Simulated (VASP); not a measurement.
# Electron bands of InSe, by element

InSe in the trigonal space group R3m; a = 4.000 Å and c = 25.320 Å. Computed with LDA in VASP (a plane-wave cutoff of 300 eV and 4 × 4 × 4 k-points). The size of the dots shows how much of each state lies on each element, as shares of the weight projected on atoms.

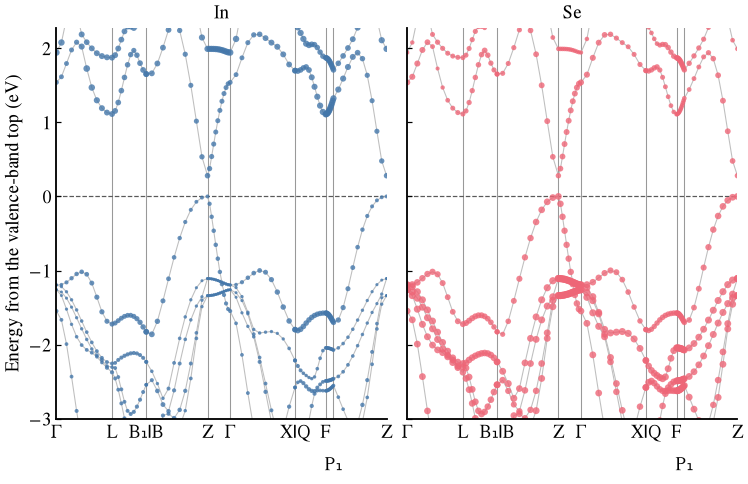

At the valence-band top, at Z, 75 % of the weight lies on Se and 25 % on In. At the conduction-band bottom, at Z, 51 % of the weight lies on In and 49 % on Se. Both band edges lie at Z on this path. The gap is 0.28 eV and direct on this path, to within 0.01 eV. No spin–orbit coupling is included, which for In changes the bands noticeably.

Cost of the run (VASP, SCF and bands, LDA, InSe, 4 atoms, k-mesh 4×4×4, cutoff 300 eV): 87 s of wall time on 8 MPI ranks of Intel Xeon Platinum 8488C (Sapphire Rapids), shared host.
